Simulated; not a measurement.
# Mg on the Ge site in Ge₃N₄: how the atoms around it move

Mg on the Ge site in Ge₃N₄, a crystal with space group P6₃/m: charge state +1, in a supercell of 56 atoms whose total spin moment was set to 3 μB. The atoms were relaxed with PBEsol.

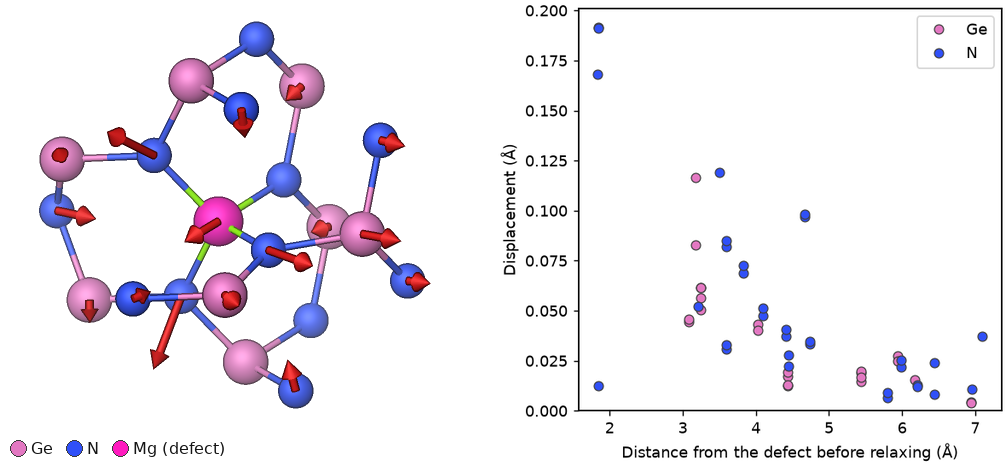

Left: the surroundings of the defect before relaxing, with arrows 8 times as long as the displacements. Right: how far each other atom moves.

The nearest neighbours of the Mg atom are four N. Their distance from it grows from 1.84 to 1.97 Å on average. Mg itself leaves the site's centre by 0.12 Å. The largest displacement of another atom is 0.19 Å; beyond 4.0 Å, half the shortest distance between a defect and its periodic image, no atom moves by more than 0.10 Å.

The run (relaxation of atoms, PBEsol, spin-polarised, MgGe23N32, 56 atoms, charge +1, k-mesh 1×1×1, cutoff 420 eV) took 2.8 min on 4 threads of Arm Neoverse V2, shared host.
